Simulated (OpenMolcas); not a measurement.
# Eu²⁺ among point charges: CASSCF levels and susceptibility

How does a field of 2 point charges split the states of Eu²⁺, and what χT follows?

Program: OpenMolcas 26.06. Level of theory: state-averaged CASSCF, spin-orbit coupling by RASSI with atomic mean-field integrals. These are calculated values, not measurements, unless marked.

## Step 1: The atom as given

- Species: Eu²⁺ (europium, Z = 63, 61 electrons)
- Basis: ANO-RCC-VDZP [7s6p4d2f1g], 68 functions
- Scalar Hamiltonian: DKH2, point nucleus
- Inactive shells: 1s 2s 2p 3s 3p 3d 4s 4p 4d 5s 5p
- Active space: 7 electrons in 7 orbitals (4f)
- Some configurations of this space: 4f⁷
- Orbitals: optimised for the highest spin of each parity, averaged over all roots

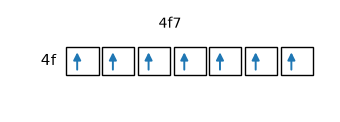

Occupation of the outer shells (arrows by Hund's rule).

The ion sits among 2 point charges of -0.5 e arranged as a linear pair (D∞h), 2.82 Å from the ion.

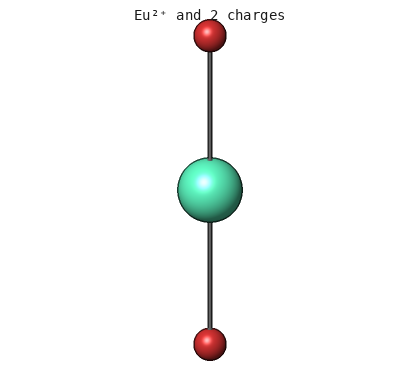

The ion and the point charges (red).

The work runs as a chain of OpenMolcas steps in one folder; each step below is one input file. Labels, J, g values, rates, χT and fits are worked out afterwards by a script from the matrices that RASSI stores. The input lists half of the charges; inversion (Group=XYZ) makes the rest.

## Step 2: Basis and integrals

a.inp reads:

```
&GATEWAY
Coord
1

Eu 0.0 0.0 0.0
Basis=ANO-RCC-VDZP
Group=XYZ
NoMove
AngMom=0.0 0.0 0.0
AMFI
XField
1 Angstrom 0
0.000000 0.000000 2.820000 -0.500000
&SEWARD
```

Log:

```text
Basis set label: EU.ANO-RCC...7S6P4D2F1G.

      Electronic valence basis set:
      ------------------
      Associated Effective Charge  63.000000 au
      Associated Actual Charge     63.000000 au
      Nuclear Model: Point charge

      Shell  nPrim  nBasis  Cartesian Spherical Contaminant
         s      25       7        X
         p      22       6        X
         d      15       4                 X
         f      11       2                 X
         g       4       1                 X
                  Relativistic Douglas-Kroll-Hess integrals:
                    - DKH order of Hamiltonian: 2
                    - DKH order of Properties : 0
                  Atomic mean-field integrals
```

## Step 3: CASSCF: octets of odd parity, 1 root

a.inp reads:

```
&RASSCF
FileOrb=start.orb
Symmetry=2
Spin=8
nActEl=7 0 0
Inactive=15 12
Ras2=0 7
CIRoot=1 1 1
SDav=1
CIMx=300
Iter=120 100
PrWF=0.3
OrbListing=Nothing
MaxOrb=0
>>> COPY $Project.JobIph JOB001
```

start.orb holds the contracted functions of the basis, ordered by shell, or the orbitals of the step before.

Log, cut to the lines that bear on the results:

```text
[...]
      Number of active orbitals                  7
[...]
      Spin quantum number                      3.5
[...]
      Active orbitals                            0   7
[...]
      Number of CSFs                             1
      Number of root(s) required                 1
[...]
      Convergence after 10 iterations
[...]
      Natural orbitals and occupation numbers for root  1
      sym 2:   1.000000   1.000000   1.000000   1.000000   1.000000   1.000000   1.000000
::    RASSCF root number  1 Total energy: -10834.74657595
```

## Step 4: Reference wave functions, sextets of odd parity, 48 roots

a.inp reads:

```
&RASSCF
FileOrb=start.orb
Symmetry=2
Spin=6
nActEl=7 0 0
Inactive=15 12
Ras2=0 7
CIRoot=48 48 1
SDav=48
CIMx=300
Iter=120 100
PrWF=0.3
OrbListing=Nothing
MaxOrb=0
CIOnly
>>> COPY $Project.JobIph JOB002
```

Log, cut to the lines that bear on the results:

```text
[...]
      Number of active orbitals                  7
[...]
      Spin quantum number                      2.5
[...]
      Active orbitals                            0   7
[...]
      Number of CSFs                            48
      Number of root(s) required                48
[...]
      Natural orbitals and occupation numbers for root  1
      sym 2:   1.000000   1.000000   1.000000   1.000000   1.000000   1.000000   1.000000
      Natural orbitals and occupation numbers for root  2
      sym 2:   1.011290   0.999838   1.001713   0.986111   0.989373   1.000885   1.010790
      Natural orbitals and occupation numbers for root  3
      sym 2:   1.010790   0.999838   0.989373   0.986111   1.001713   1.000885   1.011290
::    RASSCF root number  1 Total energy: -10834.57722855
::    RASSCF root number  2 Total energy: -10834.57701017
::    RASSCF root number  3 Total energy: -10834.57701017
[...]
::    RASSCF root number 27 Total energy: -10834.47249648
::    RASSCF root number 28 Total energy: -10834.47232278
::    RASSCF root number 29 Total energy: -10834.47221513
::    RASSCF root number 30 Total energy: -10834.47221513
```

CIOnly: the orbitals of an earlier block are kept, and only the CI is solved.

## Step 5: State interaction with spin-orbit coupling

a.inp reads:

```
&RASSI
NrOfJobIphs=2 1 21
1
1 2 3 4 5 6 7 8 9 10 11 12 13 14 15 16 17 18 19 20 21
IphNames
JOB001
JOB002
EJob
SpinOrbit
DIPRint=1.0
SOCoupling=1000.0
Subsets=2
Property=9
'ANGMOM' 1 'ANGMOM' 2 'ANGMOM' 3 'MLTPL  1' 1 'MLTPL  1' 2 'MLTPL  1' 3
'AMFI' 1 'AMFI' 2 'AMFI' 3
SOProperty=3
'ANGMOM' 1 'ANGMOM' 2 'ANGMOM' 3
```

Log, cut to the lines that bear on the results:

```text
SPIN-FREE ENERGIES:
  (Shifted by EMIN (a.u.) =     -10834.7465759509)
 SF State       Relative EMIN(au)   Rel lowest level(eV)    D:o, cm**(-1)      L_eff
     1             0.0000000000        0.0000000000              0.0000         0.0
     2             0.1693474055        4.6081776614          37167.4594         1.0
     3             0.1695657817        4.6141199792          37215.3874         1.0
     4             0.1695657817        4.6141199792          37215.3874         1.0
     5             0.1810667676        4.9270777497          39739.5621         6.0
     6             0.1810667676        4.9270777497          39739.5621         6.0
     7             0.1811708069        4.9299088018          39762.3960         6.0
     8             0.1811708069        4.9299088018          39762.3960         6.0
     9             0.1812775816        4.9328142900          39785.8304         6.0
    10             0.1812775816        4.9328142900          39785.8304         6.0
[...]
Eigenvalues of complex Hamiltonian:
   -----------------------------------
  (Shifted by EMIN (a.u.) =     -10834.7465759509)
 SO State       Relative EMIN(au)   Rel lowest level(eV)    D:o, cm**(-1)     J-value
     1            -0.0028821616        0.0000000000              0.0000         1.4
     2            -0.0028821616        0.0000000000              0.0000         1.4
     3            -0.0028783271        0.0001043432              0.8416         2.6
     4            -0.0028783271        0.0001043432              0.8416         2.6
     5            -0.0028757703        0.0001739175              1.4027         3.2
     6            -0.0028757703        0.0001739175              1.4027         3.2
     7            -0.0028744917        0.0002087081              1.6833         3.5
     8            -0.0028744917        0.0002087081              1.6833         3.5
     9             0.1655923556        4.5844251606          36975.8826         1.2
    10             0.1655923556        4.5844251606          36975.8826         1.2
    11             0.1658764401        4.5921554934          37038.2319         2.1
[...]
```

These steps: 45 s of run time, 1 thread, shared host.

States without spin-orbit coupling:

```csv
state,degeneracy,E (cm-1),free-ion L (%)
8Sigma,1,0,S (100)
6Sigma,1,37167,P (100)
6Pi,2,37215,P (100)
6I,2,39740,I (100)
6H,2,39762,I (100)
6Gamma,2,39786,I (100)
6Phi,2,39808,I (100)
6Delta,2,39827,I (100)
6Pi,2,39839,I (100)
6Sigma,1,39844,I (100)
6Sigma,1,44606,D (100)
6Pi,2,44638,D (100)
6Delta,2,44726,D (100)
```

With spin-orbit coupling:

| E (cm-1) | Degeneracy | 2S+1 | J | abs mJ (%) | g |
| --- | --- | --- | --- | --- | --- |
| 0.0 | 2 | 8 | 3.50 | 7/2 (100) | 0.00 0.00 13.98 |
| 0.8 | 2 | 8 | 3.50 | 5/2 (100) | 0.00 0.00 9.99 |
| 1.4 | 2 | 8 | 3.50 | 3/2 (100) | 0.00 0.00 5.99 |
| 1.7 | 2 | 8 | 3.50 | 1/2 (100) | 2.00 7.99 7.99 |
| 36976 | 2 | 6 | 2.50 | 5/2 (100) | 0.00 0.00 9.28 |
| 37038 | 2 | 6 | 2.47 | 3/2 (100) | 0.00 0.00 5.15 |
| 37091 | 2 | 6 | 2.49 | 1/2 (100) | 1.53 5.30 5.30 |
| 37387 | 2 | 6 | 1.64 | 1/2 (100) | 2.61 4.52 4.52 |
| 37460 | 2 | 6 | 1.73 | 3/2 (100) | 0.00 0.00 7.28 |
| 37492 | 2 | 6 | 3.50 | 7/2 (100) | 0.00 0.00 11.95 |
| 37571 | 2 | 6 | 3.50 | 5/2 (100) | 0.00 0.00 8.60 |
| 37634 | 2 | 6 | 3.40 | 3/2 (100) | 0.00 0.00 5.43 |
| 37661 | 2 | 6 | 3.43 | 1/2 (100) | 1.81 6.76 6.76 |
| 40361 | 2 | 6 | 6.51 | 13/2 (100) | 0.00 0.00 14.83 |
| 40362 | 2 | 6 | 5.57 | 11/2 (100) | 0.00 0.00 10.71 |
| 40364 | 2 | 6 | 7.50 | 15/2 (100) | 0.00 0.00 18.70 |
| 40364 | 2 | 6 | 4.63 | 9/2 (100) | 0.00 0.00 6.50 |
| 40368 | 2 | 6 | 3.64 | 7/2 (100) | 0.00 0.00 2.26 |
| 40372 | 2 | 6 | 8.50 | 17/2 (100) | 0.00 0.00 22.01 |
| 40386 | 2 | 6 | 7.49 | 13/2 (100) | 0.00 0.00 16.40 |
| 40388 | 2 | 6 | 8.50 | 15/2 (100) | 0.00 0.00 19.32 |
| 40389 | 2 | 6 | 6.54 | 11/2 (100) | 0.00 0.00 12.53 |
| 40394 | 2 | 6 | 5.68 | 9/2 (100) | 0.00 0.00 8.50 |
| 40399 | 2 | 6 | 4.81 | 7/2 (100) | 0.00 0.00 4.44 |

Principal g values are given for doublets only; a zero marks a field direction without first-order Zeeman splitting.

Powder χT (cm³ K/mol): 7.80 at 2 K, 7.85 at 5 K, 7.86 at 10 K, 7.86 at 20 K, 7.86 at 50 K, 7.86 at 100 K, 7.86 at 150 K, 7.86 at 200 K, 7.86 at 250 K, 7.86 at 300 K.

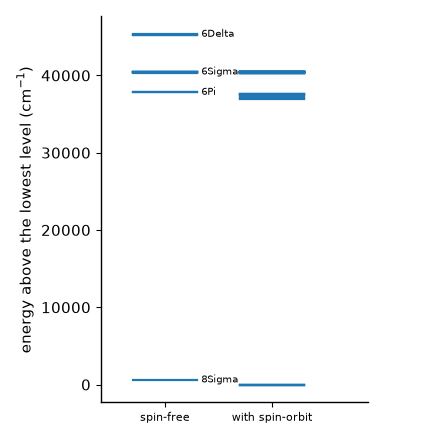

The states in the field without (left) and with (right) spin-orbit coupling.

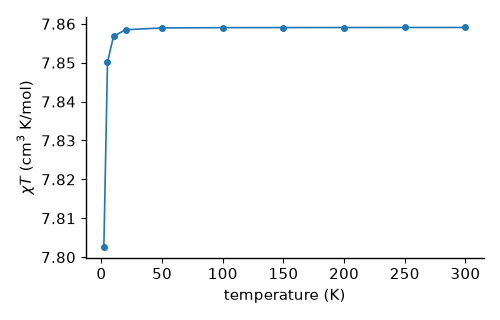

χT against temperature.

Stevens parameters of the J = 7/2 multiplet, 2 cm⁻¹ wide (cm⁻¹): B20 = -4.676e-02.

Orbitals of the lowest block (energies include the constant potential of the surroundings):

```csv
shell,space,energy (hartree),mean occupation,⟨r²⟩ (bohr²)
1s,inactive,-1789.9376,2.000,0.000645
2s,inactive,-298.6225,2.000,0.0106
2p,inactive,-266.4490,6.000,0.00853
3s,inactive,-67.7417,2.000,0.0706
3p,inactive,-57.4550,6.000,0.0707
3d,inactive,-43.4281,10.000,0.0598
4s,inactive,-14.4789,2.000,0.363
4p,inactive,-10.9876,6.000,0.409
4d,inactive,-5.9517,10.000,0.502
4f,RAS2,,7.000,1.02
5s,inactive,-2.2959,2.000,2.25
5p,inactive,-1.3724,6.000,3.06
```

## Step 6: Results

| quantity | value |
| --- | --- |
| method | CASSCF |
| spin-free ground state | 8Sigma, 1-fold in its orbital part |
| lowest level | 2-fold, g = 0.00, 0.00, 13.98 |
| next level | 0.8 cm⁻¹ |
| χT at 300 K | 7.86 cm³ K/mol |
| effective moment at 300 K | 7.93 μB |

**Reading.** The spin-free ground state (8Sigma) comes to 100 % from free-ion S terms and keeps the highest spin of the shell. The sextets rest on orbitals optimised for another spin in at least one step, which raises them against the optimised states. Not all states of the active space went into the spin-orbit step. Terms of lower spin are left out of the spin-orbit mixing, so the small splitting that they give the half-filled shell's ground term is missing or unsound. High states of lower spin are left out of the spin-orbit mixing, and CASSCF puts spin-flip levels too high. Point charges carry no covalency, so the field is a model and not that of real ligands.

Timing: the OpenMolcas run behind this took 45 s (wall time) on one thread (processor not recorded).
